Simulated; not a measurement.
```
Cu O
1.0
     3.83394    0.00000    5.05807
     0.00000    3.42300    0.00000
    -5.53406    0.00000    5.05807
Cu O
8 8
Direct
  0.12500 0.25000 0.87500
  0.62500 0.25000 0.37500
  0.37500 0.75000 0.62500
  0.87500 0.75000 0.12500
  0.37500 0.75000 0.12500
  0.87500 0.75000 0.62500
  0.12500 0.25000 0.37500
  0.62500 0.25000 0.87500
  0.12500 0.41840 0.12500
  0.62500 0.41840 0.62500
  0.37500 0.91840 0.87500
  0.87500 0.91840 0.37500
  0.37500 0.58160 0.37500
  0.87500 0.58160 0.87500
  0.12500 0.08160 0.62500
  0.62500 0.08160 0.12500
```

Space group C2/c; spin-polarised.

The calculation used DFT HSE06, scalar-relativistic, plane waves, PAW.

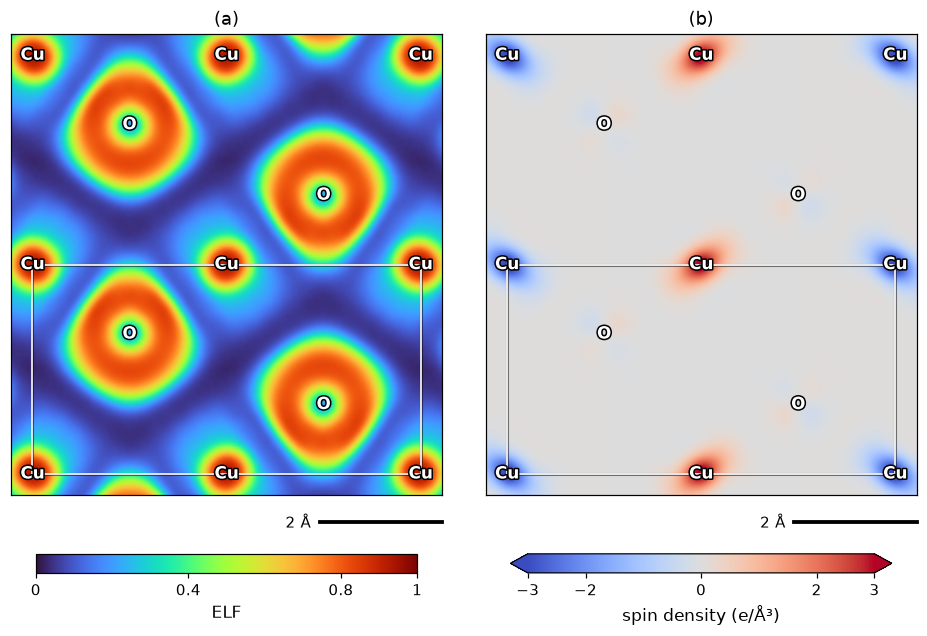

CuO. (a) electron localisation function; (b) magnetisation density (up minus down) on the (001) plane of the calculation cell.

Core electrons are frozen (PAW), and the valence fields are smoothed inside the atomic spheres.

What do the fields say about this system?

Atoms in the plane: Cu and O. Cu–O (1.95 Å): the ELF peaks at about 0.85 in the valence shell of O, 0.6 Å from its nucleus, and is about 0.20 at the midpoint: no shared electron pair shows on this line. The features right at Cu lie inside the PAW spheres, where the map follows smoothed inner orbitals and isn't to be read closely. The spin density sits on Cu: +0.7 μB (×4) and −0.7 μB (×4) in one cell of 16 atoms: antiferromagnetic in this solution, which needn't be the ground state, with every nearest magnetic neighbour opposed. The cell of the calculation (16 atoms) carries 0.0 μB of net spin moment.

Timing: the HSE06 single point behind this (16 atoms in its input) took 4.8 min on 6 threads of Arm Neoverse V2, with a peak memory of 3.2 GiB. The command was `dft run input.yaml --threads 6 --pin off --max-ram 20480MiB --backend cpu --events-out ev --progress --plain --runs-dir out`. The host was shared, so the time is rough. The program was a development build.
